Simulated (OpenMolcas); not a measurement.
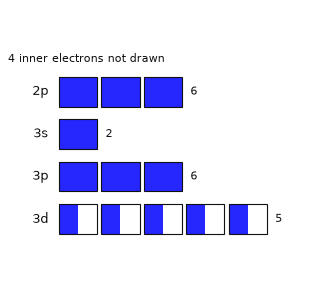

The outer shells of the leading configuration of the lowest level: a box for each of the 2l + 1 orbitals, shaded by the share of the shell that is filled, with the electron count at the right.

# Multiconfigurational calculation: Mn²⁺ (part 1 of 2)

Mn²⁺, among 6 point charges of −2 e at 1.87 Å, octahedron (Oh), whose field is part of the energies. Computed at this level: state-averaged CASSCF, active space 5 electrons in the shell 3d, basis ANO-RCC-VTZP, DKH2 scalar Hamiltonian, spin-orbit coupling by RASSI with atomic mean-field integrals (OpenMolcas).

Input:
```
&GATEWAY
Coord
1

Mn 0.0 0.0 0.0
Basis=ANO-RCC-VTZP
Group=XYZ
NoMove
AngMom=0.0 0.0 0.0
AMFI
XField
3 Angstrom 0
1.870000 0.000000 0.000000 -2.000000
0.000000 1.870000 0.000000 -2.000000
0.000000 0.000000 1.870000 -2.000000
&SEWARD
&RASSCF
FileOrb=start.orb
Symmetry=1
Spin=6
nActEl=5 0 0
Inactive=3 6
Ras2=5 0
CIRoot=1 1 1
SDav=1
CIMx=300
Iter=120 100
PrWF=0.3
OrbListing=Nothing
MaxOrb=0
SupSym
1
15 4 5 6 7 8 12 13 14 15 16 17 18 19 20 21
0
LevShft=1.5
>>> COPY $Project.JobIph JOB001
&RASSCF
FileOrb=start.orb
Symmetry=1
Spin=4
nActEl=5 0 0
Inactive=3 6
Ras2=5 0
CIRoot=24 24 1
SDav=24
CIMx=300
Iter=120 100
PrWF=0.3
OrbListing=Nothing
MaxOrb=0
SupSym
1
15 4 5 6 7 8 12 13 14 15 16 17 18 19 20 21
0
>>> COPY $Project.JobIph JOB002
&RASSCF
FileOrb=start.orb
Symmetry=1
Spin=2
nActEl=5 0 0
Inactive=3 6
Ras2=5 0
CIRoot=75 75 1
SDav=75
CIMx=300
Iter=120 100
PrWF=0.3
OrbListing=Nothing
MaxOrb=0
SupSym
1
15 4 5 6 7 8 12 13 14 15 16 17 18 19 20 21
0
>>> COPY $Project.JobIph JOB003
&RASSI
NrOfJobIphs=3 1 24 75
1
1 2 3 4 5 6 7 8 9 10 11 12 13 14 15 16 17 18 19 20 21 22 23 24
1 2 3 4 5 6 7 8 9 10 11 12 13 14 15 16 17 18 19 20 21 22 23 24 25 26 27
28 29 30 31 32 33 34 35 36 37 38 39 40 41 42 43 44 45 46 47 48 49 50 51
52 53 54 55 56 57 58 59 60 61 62 63 64 65 66 67 68 69 70 71 72 73 74 75
IphNames
JOB001
JOB002
JOB003
EJob
SpinOrbit
DIPRint=1.0
SOCoupling=1000.0
Subsets=2
Property=9
'ANGMOM' 1 'ANGMOM' 2 'ANGMOM' 3 'MLTPL  1' 1 'MLTPL  1' 2 'MLTPL  1' 3
'AMFI' 1 'AMFI' 2 'AMFI' 3
SOProperty=3
'ANGMOM' 1 'ANGMOM' 2 'ANGMOM' 3
```

The file start.orb holds starting orbitals from an earlier step. A driver script formed the levels outside the program, from RASSI's spin-orbit matrix and the active-space energies, averaged over the components of each term or state.

Hardware: 1 thread of Arm Neoverse V2, 24 GiB of memory available, shared host.

Launched with:
```bash
OMP_NUM_THREADS=1 MOLCAS_MEM=1689 MOLCAS_PROJECT=a pymolcas a.inp > a.log  # once for each step of the input, in one work folder
```

Log (extracts):
```
--- SEWARD ---
Basis set label: MN.ANO-RCC...6S5P3D2F1G.

      Electronic valence basis set:
      ------------------
      Associated Effective Charge  25.000000 au
      Associated Actual Charge     25.000000 au
      Nuclear Model: Point charge

      Shell  nPrim  nBasis  Cartesian Spherical Contaminant
         s      21       6        X
         p      15       5        X
         d      10       3                 X
         f       6       2                 X
         g       4       1                 X
                  Relativistic Douglas-Kroll-Hess integrals:
                    - DKH order of Hamiltonian: 2
                    - DKH order of Properties : 0
                  Atomic mean-field integrals
--- RASSCF ---
Wave function specifications:
      -----------------------------

      Number of closed shell electrons          18
      Number of electrons in active shells       5
      Max number of holes in RAS1 space          0
      Max nr of electrons in RAS3 space          0
      Number of inactive orbitals                9
      Number of active orbitals                  5
      Number of secondary orbitals              45
      Spin quantum number                      2.5
      State symmetry                             1
Orbital specifications:
      -----------------------

      Symmetry species                           1   2
                                                ag  au
      Frozen orbitals                            0   0
      Inactive orbitals                          3   6
      Active orbitals                            5   0
      RAS1 orbitals                              0   0
      RAS2 orbitals                              5   0
      RAS3 orbitals                              0   0
      Secondary orbitals                        22  23
      Deleted orbitals                           0   0
      Number of basis functions                 30  29
      Number of CSFs                             1
      Number of root(s) required                 1
      Iter CI   SX   CI       RASSCF       Energy    max ROT     max BLB   max BLB  Level Ln srch  Step   QN
          iter iter root      energy       change     param      element    value   shift minimum  type update
 Nr of preliminary CI iterations:   1
      Total energies have been shifted. Add                -1000.00 au
        1   1   12    1  -163.38585315    0.00E+00  -8.72E-02    8  16 1  1.29E-01*  0.49   0.00    SX    NO
        2   1   12    1  -163.41213999   -2.63E-02*  2.72E-02    4  10 2  7.22E-02*  0.54   0.00    SX    NO
        3   1   11    1  -163.41704237   -4.90E-03* -1.50E-02    6  12 2 -2.57E-02*  0.51   0.00    SX    NO
        4   1   11    1  -163.41802162   -9.79E-04*  7.24E-03    4  10 2  1.23E-02*  0.52   0.00    SX    NO
        5   1   11    1  -163.41823647   -2.15E-04* -2.72E-03    6  12 2 -6.58E-03*  0.51   0.88    QN   YES
        6   1   10    1  -163.41829324   -5.68E-05* -1.25E-03    6  12 2 -1.82E-03*  0.51   1.46    LS   YES
        7   1    9    1  -163.41829956   -6.32E-06* -6.93E-04    4  12 1 -6.70E-04*  0.51   1.00    QN   YES
        8   1    8    1  -163.41830095   -1.39E-06*  1.41E-04    6  12 2 -1.20E-04*  0.51   1.19    QN   YES
        9   1    6    1  -163.41830104   -8.57E-08*  2.58E-05    6  12 2 -5.59E-05   0.51   1.14    QN   YES
       10   1    5    1  -163.41830104   -3.21E-09   2.10E-06    5  11 2 -7.68E-06   0.51   1.09    QN   YES
      Convergence after 10 iterations
       11   1    5    1  -163.41830104   -5.78E-11   2.10E-06    6  19 1  8.88E-07   0.51   1.09    QN   YES
      Natural orbitals and occupation numbers for root  1
      sym 1:   1.000000   1.000000   1.000000   1.000000   1.000000
::    RASSCF root number  1 Total energy:  -1163.41830104
--- RASSCF ---
Wave function specifications:
      -----------------------------

      Number of closed shell electrons          18
      Number of electrons in active shells       5
      Max number of holes in RAS1 space          0
      Max nr of electrons in RAS3 space          0
      Number of inactive orbitals                9
      Number of active orbitals                  5
      Number of secondary orbitals              45
      Spin quantum number                      1.5
      State symmetry                             1
Orbital specifications:
      -----------------------

      Symmetry species                           1   2
                                                ag  au
      Frozen orbitals                            0   0
      Inactive orbitals                          3   6
      Active orbitals                            5   0
      RAS1 orbitals                              0   0
      RAS2 orbitals                              5   0
      RAS3 orbitals                              0   0
      Secondary orbitals                        22  23
      Deleted orbitals                           0   0
      Number of basis functions                 30  29
      Number of CSFs                            24
      Number of root(s) required                24
      Iter CI   SX   CI       RASSCF       Energy    max ROT     max BLB   max BLB  Level Ln srch  Step   QN
          iter iter root      energy       change     param      element    value   shift minimum  type update
 Nr of preliminary CI iterations:   1
      Total energies have been shifted. Add                -1000.00 au
        1   1    7    0  -163.23678554    0.00E+00  -9.22E-02    7  15 1 -2.21E-02*  0.00   0.00    SX    NO
        2   1   13    0  -163.22828253    8.50E-03* -1.25E-01*   5  10 2 -7.23E-02*  0.00   0.00    SX    NO
        3   1   13    0  -163.22398957    4.29E-03*  2.46E-01*   5  10 2  1.07E-01*  0.00   0.00    SX    NO
        4   1   12    0  -163.12618951    9.78E-02*  2.38E-01*   5  10 2 -2.30E-01*  0.00   0.00    SX    NO
        5   1   14    0  -163.18581784   -5.96E-02*  1.27E-01*   5  10 2  2.67E-01*  0.00   0.58    SX   YES
        6   1   11    0  -163.22797722   -4.22E-02*  3.91E-02    7  15 1  3.18E-02*  0.00   0.78    QN   YES
        7   1   12    0  -163.23590150   -7.92E-03* -3.58E-02    5  10 2 -3.72E-02*  0.00   1.32    QN   YES
        8   1   13    0  -163.23899472   -3.09E-03* -2.68E-03    5  10 2 -2.12E-02*  0.00   1.07    QN   YES
        9   1   12    0  -163.23934022   -3.45E-04*  2.95E-03    5  10 2 -4.87E-03*  0.00   1.24    QN   YES
       10   1   11    0  -163.23936270   -2.25E-05*  8.27E-04    4  17 1  4.54E-04*  0.00   0.86    QN   YES
       11   1   10    0  -163.23936423   -1.54E-06*  1.24E-04    5  10 2  1.50E-04*  0.00   0.89    QN   YES
       12   1    7    0  -163.23936428   -4.92E-08* -5.88E-06    5  10 2 -2.19E-05   0.00   0.99    QN   YES
       13   1    7    0  -163.23936428   -3.99E-10  -1.69E-06    5  10 2 -2.23E-06   0.00   1.08    QN   YES
      Convergence after 13 iterations
       14   1    7    0  -163.23936428   -7.73E-12  -1.69E-06    8  16 1 -2.79E-07   0.00   1.08    QN   YES
      Natural orbitals and occupation numbers for root  1
      sym 1:   1.912438   1.002405   0.087541   0.997316   1.000300
      Natural orbitals and occupation numbers for root  2
      sym 1:   1.020855   1.223177   0.290165   1.689592   0.776211
      Natural orbitals and occupation numbers for root  3
      sym 1:   1.020828   1.223321   0.776086   1.689474   0.290290
::    RASSCF root number  1 Total energy:  -1163.30086733
::    RASSCF root number  2 Total energy:  -1163.30086733
::    RASSCF root number  3 Total energy:  -1163.30086733
::    RASSCF root number  4 Total energy:  -1163.28490424
::    RASSCF root number  5 Total energy:  -1163.28490424
::    RASSCF root number  6 Total energy:  -1163.28490424
::    RASSCF root number  7 Total energy:  -1163.27884194
::    RASSCF root number  8 Total energy:  -1163.27884194
::    RASSCF root number  9 Total energy:  -1163.27609875
::    RASSCF root number 10 Total energy:  -1163.25478147
::    RASSCF root number 11 Total energy:  -1163.25478147
::    RASSCF root number 12 Total energy:  -1163.25478147
::    RASSCF root number 13 Total energy:  -1163.23929870
::    RASSCF root number 14 Total energy:  -1163.23929870
::    RASSCF root number 15 Total energy:  -1163.23354275
::    RASSCF root number 16 Total energy:  -1163.23354275
::    RASSCF root number 17 Total energy:  -1163.23354275
::    RASSCF root number 18 Total energy:  -1163.18585590
::    RASSCF root number 19 Total energy:  -1163.18585590
::    RASSCF root number 20 Total energy:  -1163.18585590
::    RASSCF root number 21 Total energy:  -1163.16601133
::    RASSCF root number 22 Total energy:  -1163.16216544
::    RASSCF root number 23 Total energy:  -1163.16216544
::    RASSCF root number 24 Total energy:  -1163.16216544
--- RASSCF ---
Wave function specifications:
      -----------------------------

      Number of closed shell electrons          18
      Number of electrons in active shells       5
      Max number of holes in RAS1 space          0
      Max nr of electrons in RAS3 space          0
      Number of inactive orbitals                9
      Number of active orbitals                  5
      Number of secondary orbitals              45
      Spin quantum number                      0.5
      State symmetry                             1
Orbital specifications:
      -----------------------

      Symmetry species                           1   2
                                                ag  au
      Frozen orbitals                            0   0
      Inactive orbitals                          3   6
      Active orbitals                            5   0
      RAS1 orbitals                              0   0
      RAS2 orbitals                              5   0
      RAS3 orbitals                              0   0
      Secondary orbitals                        22  23
      Deleted orbitals                           0   0
      Number of basis functions                 30  29
      Number of CSFs                            75
      Number of root(s) required                75
      Iter CI   SX   CI       RASSCF       Energy    max ROT     max BLB   max BLB  Level Ln srch  Step   QN
          iter iter root      energy       change     param      element    value   shift minimum  type update
 Nr of preliminary CI iterations:   1
      Total energies have been shifted. Add                -1000.00 au
        1   1   13    0  -163.13356659    0.00E+00  -4.83E-02    7  15 1 -1.30E-02*  0.00   0.00    SX    NO
        2   1   16    0  -163.13153868    2.03E-03* -7.28E-02    5  10 2 -3.99E-02*  0.00   0.00    SX    NO
        3   1   20    0  -163.12816251    3.38E-03* -1.44E-01*   5  10 2  6.43E-02*  0.00   0.00    SX    NO
        4   1   15    0  -163.09841190    2.98E-02*  1.76E-01*   5  10 2 -1.34E-01*  0.00   0.00    SX    NO
        5   1   21    0  -163.10228619   -3.87E-03* -1.27E-01*   5  10 2  1.81E-01*  0.00   0.49    SX   YES
        6   1   15    0  -163.12767734   -2.54E-02* -1.80E-02    7  15 1  3.21E-02*  0.00   0.73    QN   YES
        7   1   15    0  -163.13064101   -2.96E-03* -3.29E-02    5  10 2 -3.77E-02*  0.00   1.95    QN   YES
        8   1   16    0  -163.13398150   -3.34E-03* -7.48E-03    5  10 2 -2.61E-02*  0.00   1.15    QN   YES
        9   1   15    0  -163.13443902   -4.58E-04*  4.36E-03    5  10 2 -7.84E-03*  0.00   1.18    QN   YES
       10   1   12    0  -163.13451139   -7.24E-05* -3.63E-04    3  12 2 -3.69E-04*  0.00   0.97    QN   YES
       11   1   10    0  -163.13451189   -5.00E-07*  4.19E-05    7  15 1 -5.59E-05   0.00   1.02    QN   YES
       12   1    7    0  -163.13451190   -9.32E-09  -4.65E-06    3  11 1  8.25E-06   0.00   1.08    QN   YES
      Convergence after 12 iterations
       13   1    7    0  -163.13451190   -8.69E-11  -4.65E-06    3  11 1  6.43E-07   0.00   1.08    QN   YES
      Natural orbitals and occupation numbers for root  1
      sym 1:   1.875372   1.027725   0.140320   1.859412   0.097171
      Natural orbitals and occupation numbers for root  2
      sym 1:   1.033816   1.867973   0.151679   1.856014   0.090519
      Natural orbitals and occupation numbers for root  3
      sym 1:   1.884409   1.004662   0.104947   1.888177   0.117805
::    RASSCF root number  1 Total energy:  -1163.25076632
::    RASSCF root number  2 Total energy:  -1163.25076632
::    RASSCF root number  3 Total energy:  -1163.25076632
::    RASSCF root number  4 Total energy:  -1163.24031025
::    RASSCF root number  5 Total energy:  -1163.23408216
::    RASSCF root number  6 Total energy:  -1163.23408216
::    RASSCF root number  7 Total energy:  -1163.23408216
::    RASSCF root number  8 Total energy:  -1163.23362949
::    RASSCF root number  9 Total energy:  -1163.23362949
::    RASSCF root number 10 Total energy:  -1163.23362949
::    RASSCF root number 11 Total energy:  -1163.22815563
::    RASSCF root number 12 Total energy:  -1163.22815563
::    RASSCF root number 13 Total energy:  -1163.21687075
::    RASSCF root number 14 Total energy:  -1163.20902654
::    RASSCF root number 15 Total energy:  -1163.20902654
::    RASSCF root number 16 Total energy:  -1163.20693621
::    RASSCF root number 17 Total energy:  -1163.20693621
::    RASSCF root number 18 Total energy:  -1163.20693621
::    RASSCF root number 19 Total energy:  -1163.19947146
::    RASSCF root number 20 Total energy:  -1163.19947146
::    RASSCF root number 21 Total energy:  -1163.19947146
::    RASSCF root number 22 Total energy:  -1163.18364435
::    RASSCF root number 23 Total energy:  -1163.18364435
::    RASSCF root number 24 Total energy:  -1163.18364435
::    RASSCF root number 25 Total energy:  -1163.17637578
::    RASSCF root number 26 Total energy:  -1163.17637578
::    RASSCF root number 27 Total energy:  -1163.17637578
::    RASSCF root number 28 Total energy:  -1163.17318182
::    RASSCF root number 29 Total energy:  -1163.17137771
::    RASSCF root number 30 Total energy:  -1163.17137771
```

(Continued in part 2.) Outcome of the run: converged.

Cost: the OpenMolcas run behind this took 27 s (wall time) on one thread of Arm Neoverse V2. The machine was shared with other jobs.
